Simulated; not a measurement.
# Neighbours in Cs₃CdBr₅, shell by shell

Cs₃CdBr₅ (space group I4/mcm, No. 140), a = 9.488 Å and c = 15.696 Å. The picture shows the structure after relaxing cell and atoms with PBEsol.

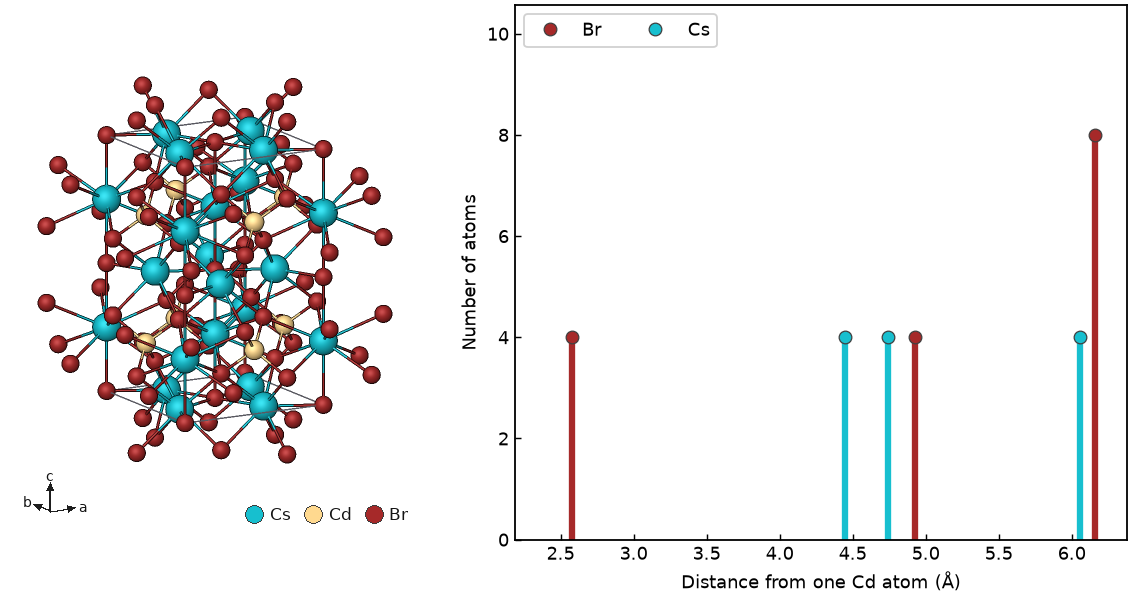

Counting outward from one Cd, the atoms come in shells: 4 Br at 2.58 Å, 4 Cs at 4.45 Å, 4 Cs at 4.74 Å and 4 Br at 4.92 Å. A pair distribution function has its peaks at these distances, each broadened by the atoms' motion.

| distance (Å) | element | atoms |
| --- | --- | --- |
| 2.576 | Br | 4 |
| 4.449 | Cs | 4 |
| 4.744 | Cs | 4 |
| 4.925 | Br | 4 |
| 6.056 | Cs | 4 |
| 6.157 | Br | 8 |

The structure is taken as given: this run doesn't tell whether it is the form that the compound takes at room conditions.

Run time: 90 s on 4 threads of Arm Neoverse V1, shared host (cell relaxation, PBEsol, Cs3CdBr5, 18 atoms, k-mesh 4×4×4, cutoff 420 eV).
